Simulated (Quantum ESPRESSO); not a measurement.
## AlN: heat capacity C_V against temperature, fitted and tested on a withheld row

System: AlN, 1 Al and 1 N in the cell, space group F-43m. Cell as run: a = 3.064, b = 3.064, c = 3.064 Å, angles 60.0, 60.0, 60.0°, 2 atoms. From the study “AlN (F-43m): from the cell to the phonon bands”.

Method: DFT LDA, scalar-relativistic, plane waves, PseudoDojo norm-conserving pseudopotentials (Quantum ESPRESSO 7.5). Settings shared by all rows: cutoff 84 Ry, 8×8×8 k-mesh, fixed occupations, 4×4×4 q-mesh, acoustic sum rule “simple”, DOS mesh 18×18×18. These are harmonic frequencies at zero temperature: anharmonic shifts and linewidths and thermal expansion are left out. The structure comes from a database and need not be the phase that is stable at ambient conditions.

Harmonic thermodynamic functions per atom, summed over the density of states scaled to three modes an atom; melting is ignored.

The table, with one value held back:

```
temperature (K)  heat capacity C_V (J/mol-atom/K)
              0                              0.00
             50                              0.40
            100                              2.84
            200                              9.58
            300                             14.96
            400                             18.29
            500                             20.30
            600                             21.55
            700                             22.37
            800                             22.93
            900                                 ?
           1000                             23.62
```

Q: What heat capacity C_V should the row at temperature = 900 K hold? Fit a suitable law to the other rows.

**Law.** At high temperature the harmonic heat capacity approaches 3R as C_V = 3R (1 − Θ²/20T²), a straight line in 1/T², with Θ the second-moment Debye temperature. Only rows above 0.85 × 3R are used. In symbols, C_V = c0 + c1 (10⁴/T²), with heat capacity C_V in J/mol-atom/K.

**Fit.** Least squares on 4 rows: the means are 0.0184528 for 10⁴/T² and 22.6175 for the value; the sums about the means are Sxx = 1.7023e-4 and Sxy = -0.0197962. So c1 = Sxy/Sxx = -116.292 and c0 = 22.6175 − c1 × 0.0184528 = 24.7634.

```
temperature (K)    10⁴/T²  computed     fit  computed − fit
            600  0.027778     21.55  21.533           0.017
            700  0.020408     22.37  22.390          -0.020
            800  0.015625     22.93  22.946          -0.016
           1000      0.01     23.62  23.600           0.020
```

The intercept, 24.76, stands against 3R = 24.94 J/(mol K). From the slope, Θ = √(−20 × 10⁴ c1 / c0) = 969 K. The 1/T⁴ term that the line leaves out flattens the slope, so this Θ is somewhat low.

**Prediction.** At temperature = 900 K, 10⁴/T² = 0.012346, so the law predicts 23.328 J/mol-atom/K. The computed value is 23.33 J/mol-atom/K, within one unit of its last digit of the prediction. The row lies between fitted rows, so this is an interpolation. The miss is of the size of the rounding of the printed values.

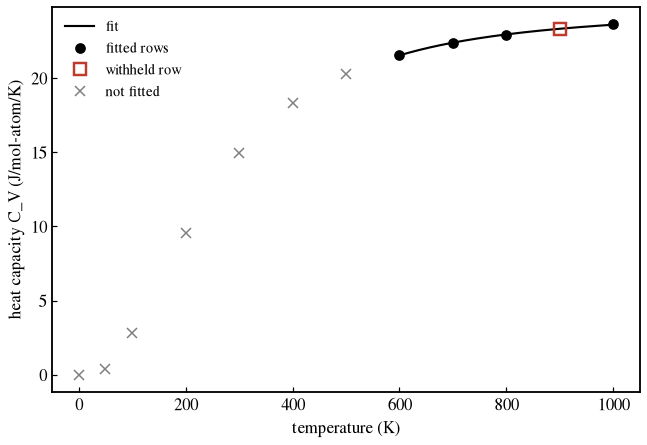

The rows, the fitted law and the withheld row.

Wall times in the study that this comes from, which may hold more runs than are used here (LDA, AlN, 2 atoms, k-mesh 8×8×8, cutoff 84 Ry), on shared hosts:

| program | run | q-mesh | hardware | wall time |
| --- | --- | --- | --- | --- |
| Quantum ESPRESSO's pw.x | SCF | – | 4 MPI ranks of AMD EPYC 9B45 (Zen 5) | 2 s |
| Quantum ESPRESSO's ph.x | phonons by linear response | 4×4×4 | 4 MPI ranks of AMD EPYC 9B45 (Zen 5) | 4.2 min |
| Quantum ESPRESSO's matdyn.x | phonon density of states | 4×4×4 | 1 thread of AMD EPYC 9B45 (Zen 5) | 8.7 s |

Each time is that of one step. Some steps read the files of earlier runs, which need not all be listed here.

[Host names and launcher messages were left out of these logs when they were recorded.]

[Logs are printed without paths, hosts, clocks, repeated set-up lines and the standing remarks that a program may print on its own settings, such as how far it seeks lower states.]

[Hosts, paths, dates, database ids (printed as entryN), source tags and the programs' standing remarks are cut or masked in the printed files.]
